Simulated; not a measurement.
# BaCo2As2 (I4/mmm): electron–phonon coupling and resistivity

The plan: relax BaCo2As2 (I4/mmm), check its phonons, and, if the lattice is stable, compute its Eliashberg function and ρ(T).

Program: an electronic-structure code. Level of theory: DFT PBEsol, scalar-relativistic, plane waves, PAW; PAW set soft_1. Results are calculated unless marked as measured.

Experimental background.

For BaCo2As2 (CoAs self-flux crystal), “Crystallography and Physical Properties of BaCo2As2, Ba0.94K0.06Co2As2 and Ba0.78K0.22Co2As2” (2014, arxiv:1406.7249) gives, by relaxation calorimetry, fit 0.45-10 K: Sommerfeld coefficient γ (electronic specific heat coefficient per formula unit) 44.39 ± 0.03 mJ/(mol K²).

Most raw output is cut from this account.

**1. The structure**

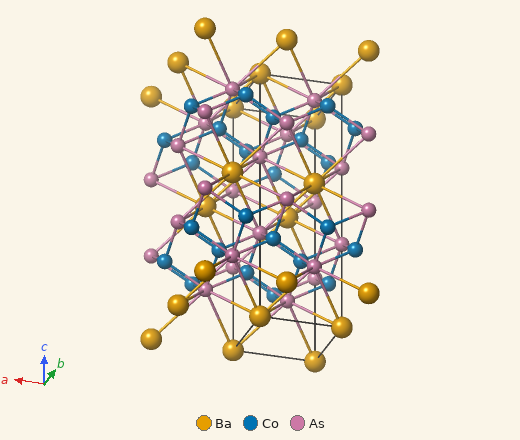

The starting structure, seen from a free direction (barium orange, cobalt blue, arsenic pink). 2×2×1 cells are drawn. This picture shows the conventional cell, with its axes. Some periodic images of atoms are drawn too.

**2. Relaxation**

Lattice constant and positions set the bands and the force constants, so the cell is relaxed first.

File input.yaml:

```yaml
crystal:
  lattice:
    - [-2.0009678431, 2.0009678431, 6.1956056272]
    - [2.0009678431, -2.0009678431, 6.1956056272]
    - [2.0009678431, 2.0009678431, -6.1956056272]
  atoms:
    - { symbol: Ba, position: [0.0, 0.0, 0.0] }
    - { symbol: Co, position: [0.75, 0.25, 0.5], spin: 0.58 }
    - { symbol: Co, position: [0.25, 0.75, 0.5], spin: 0.58 }
    - { symbol: As, position: [0.65708188, 0.65708188, 0.0] }
    - { symbol: As, position: [0.34291812, 0.34291812, 0.0] }
kpoints:
  mp_grid: { grid: [10, 10, 10] }
hamiltonian:
  xc: pbesol
  pseudopotentials: { kind: paw, paw: { folder: soft_1 }, xc_functional: pbe }
scf:
  occupations: { method: gaussian, width: 0.1 }
output:
  forces: true
  stress: true
  eigenvalues: true
  populations: true
magnetization:
  spin_polarized: true
relax:
  adjacent_minimum: "off"
  f_tol: 0.005
  max_steps: 80
  cell: { stress_tol: 0.05 }
```

Run with:

```sh
$ dft run input.yaml --threads 8 --pin off --max-ram 20480MiB --backend cpu --events-out ev --progress --plain --runs-dir out
```

Run time: 87 s. Hardware: 8 threads of Arm Neoverse V2, shared host; peak memory 1.2 GiB; 11 min of CPU time.

Relaxation path:

```
step  energy less that of the first step (eV)  largest force component (eV/Å)  pressure (GPa)  volume (Å³)
   1                                   0.0000                          0.2547           -3.21        99.23
   2                                  -0.0675                          0.1532            0.27        93.16
   3                                  -0.0810                          0.0203           -0.07        94.06
   4                                  -0.0882                          0.0741            0.01        94.06
   5                                  -0.0903                          0.0218           -0.05        93.84
   6                                  -0.0907                          0.0048           -0.02        93.65
   7                                  -0.0908                          0.0014            0.00        93.56
  8*                                  -0.0891                          0.0015            0.00        93.56
```

Relaxation steps marked * repeat the geometry before them on a plane-wave basis chosen anew for their cell, so energy and pressure can jump there.

Forces are held to the 16 operations that the run works with; a distortion that breaks them can't arise in this run.

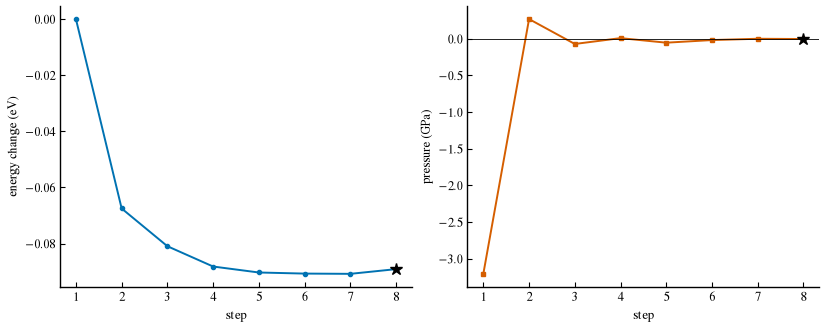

Energy and pressure along the relaxation. Stars mark steps on a basis chosen anew.

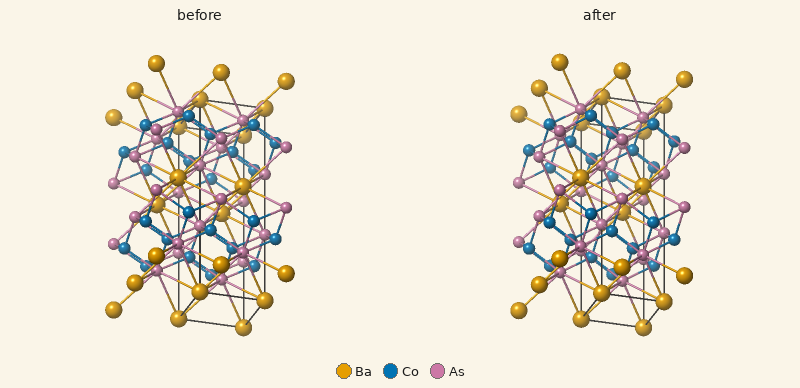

The structure before and after the relaxation, drawn at the same scale.

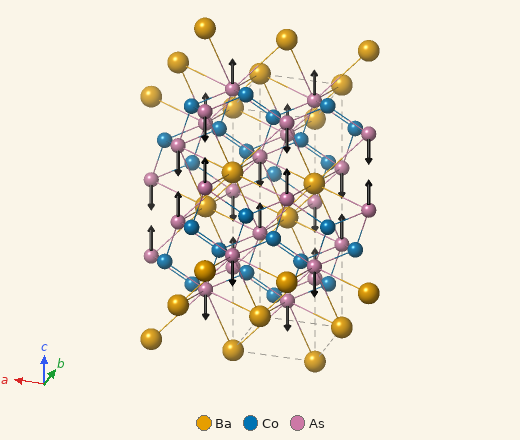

Displacements in the relaxation, exaggerated, measured against the changing cell; the longest in the cell stands for 0.08 Å. 2×2×1 conventional cells are drawn. Some periodic images of atoms are drawn too.

```
conventional cell, symmetrised  before   after  change
                         a (Å)   4.002   3.845  -3.9 %
                         b (Å)   4.002   3.845  -3.9 %
                         c (Å)  12.391  12.656  +2.1 %
              volume (Å³/atom)   19.85   18.71  -5.7 %
```

The atoms that moved most (Å, as changes of fractional coordinates times the final cell):

```
atom     dx     dy      dz  length
 As4  0.000  0.000  -0.080   0.080
 As5  0.000  0.000   0.080   0.080
```

This step gave:

```yaml
magnetization: 0.5385 μB
absolute_magnetization: 0.5904 μB
site_moments: 0.01298, 0.2496, 0.2496, 4.57e-4, 4.57e-4 μB
pressure: -0.003232 GPa
volume_per_atom: 18.71 Å³/atom
metallic_on_mesh: yes
gap_on_the_k_mesh: 0 eV
```

The largest force is now 0.0015 eV/Å and the largest stress component 0.019 GPa.

**3. Relaxing tightly for phonons**

Residual forces and stress shift phonon frequencies, so the cell is relaxed again, with tight thresholds and the mesh and smearing of this input.

input.yaml, the sections that differ from step 2:

```yaml
crystal:
  lattice:
    - [-1.9225709515, 1.9225709515, 6.3281791227]
    - [1.9225709515, -1.9225709515, 6.3281791227]
    - [1.9225709515, 1.9225709515, -6.3281791227]
  atoms:
    - { symbol: Ba, position: [0.0, 0.0, 0.0] }
    - { symbol: Co, position: [0.75, 0.25, 0.5], spin: 0.27 }
    - { symbol: Co, position: [0.25, 0.75, 0.5], spin: 0.27 }
    - { symbol: As, position: [0.6507680084, 0.6507680084, 0.0] }
    - { symbol: As, position: [0.3492319916, 0.3492319916, 0.0] }
kpoints:
  mp_grid: { grid: [12, 12, 12] }
scf:
  occupations: { method: gaussian, width: 0.15 }
relax:
  adjacent_minimum: "off"
  f_tol: 0.001
  max_steps: 60
  cell: { stress_tol: 0.01 }
# hamiltonian, output, magnetization: as in step 2
```

Run time: 2.1 min. Hardware: 8 threads; peak memory 1.3 GiB; 16 min of CPU time.

The steps of the relaxation:

```
step  energy less that of the first step (eV)  largest force component (eV/Å)  pressure (GPa)  volume (Å³)
   1                                   0.0000                          0.0313           -0.06        93.56
   2                                  -0.0007                          0.0229           -0.02        93.43
   3                                   0.0073                          0.1501            0.24        92.70
   4                                  -0.0017                          0.0206           -0.06        93.38
   5                                  -0.0016                          0.0315            0.08        93.10
   6                                  -0.0020                          0.0007            0.00        93.27
   7                                  -0.0019                          0.0007            0.00        93.27
```

The log counts 1 steps on a newly chosen plane-wave basis, not all of them marked here; energy and pressure can jump at such steps. Relaxation steps 3, 5 were tried and not accepted.

```
conventional cell, symmetrised  before   after  change
                         a (Å)   3.845   3.822  -0.6 %
                         b (Å)   3.845   3.822  -0.6 %
                         c (Å)  12.656  12.770  +0.9 %
              volume (Å³/atom)   18.71   18.65  -0.3 %
```

The relaxed structure:

```cif
data_structure
_symmetry_space_group_name_H-M 'P 1'
_symmetry_Int_Tables_number 1
_cell_length_a 6.9332
_cell_length_b 6.9332
_cell_length_c 6.9332
_cell_angle_alpha 148.001
_cell_angle_beta 148.001
_cell_angle_gamma 45.884
_cell_volume 93.27
loop_
_atom_site_label
_atom_site_type_symbol
_atom_site_fract_x
_atom_site_fract_y
_atom_site_fract_z
_atom_site_occupancy
Ba1 Ba 0.00000 0.00000 0.00000 1
Co2 Co 0.75000 0.25000 0.50000 1
Co3 Co 0.25000 0.75000 0.50000 1
As4 As 0.65019 0.65019 0.00000 1
As5 As 0.34981 0.34981 0.00000 1
```

This step gave:

```yaml
pressure: 2.04e-4 GPa
volume_per_atom: 18.65 Å³/atom
```

The largest force is now 6.9e-4 eV/Å and the largest stress component 0.0087 GPa, small enough for phonons.

(Continued in part 2 of 2.)

[Logs are printed without paths, hosts, clocks, repeated set-up lines and the standing remarks that a program may print on its own settings, such as how far it seeks lower states.]

[Hosts, paths, dates, database ids (printed as entryN), source tags and the programs' standing remarks are cut or masked in the printed files.]
